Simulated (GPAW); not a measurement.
# The Li K edge of LiMg

LiMg in the hexagonal space group P6̄m2, with a = 3.108 Å and c = 5.025 Å. The nearest neighbours of the Li atom in question are six Mg at 3.09 Å and six Li at 3.11 Å. The Li K edge was computed with LDA in GPAW, from dipole transitions into the empty bands. One of the 8 atoms of the repeated cell carries a core hole, and the excited electron sits in the lowest empty state. Each line is drawn as a Gaussian of 0.9 eV full width that widens to 3.5 eV at 25 eV.

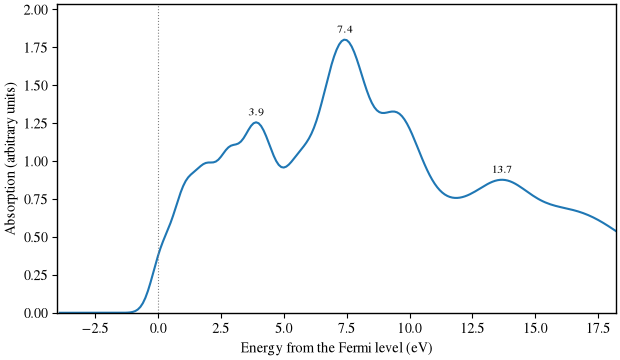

## Read from the plot

1. At what energy does the absorption peak in the range shown?
2. Which states does this edge probe?
3. At what energy does the curve first reach half of its greatest height?

## Answers

1. 7.4 eV above the Fermi level.
2. A K edge shows transitions from the 1s level into empty p states on the absorbing atom.
3. At about 1.2 eV.

Only 5.9 Å part a hole from its images, so a larger cell could change the shape somewhat. Part of the fall towards the end of the range may be lost weight, since the method's partial waves grow incomplete there. Whether LiMg takes this structure at room conditions isn't tested here.

What the underlying runs cost (GPAW, LDA, LiMg, cutoff 500 eV), all on 4 MPI ranks of Intel Xeon Platinum 8488C (Sapphire Rapids), shared host:

| run | atoms | k-mesh | spectrum's k-mesh | empty bands | core hole | wall time |
| --- | --- | --- | --- | --- | --- | --- |
| SCF | 2 | 9×9×5 | – | – | – | 4.9 s |
| core-level spectrum | 8 | 4×4×4 | 5×5×5 | 103 | XCH | 54 s |
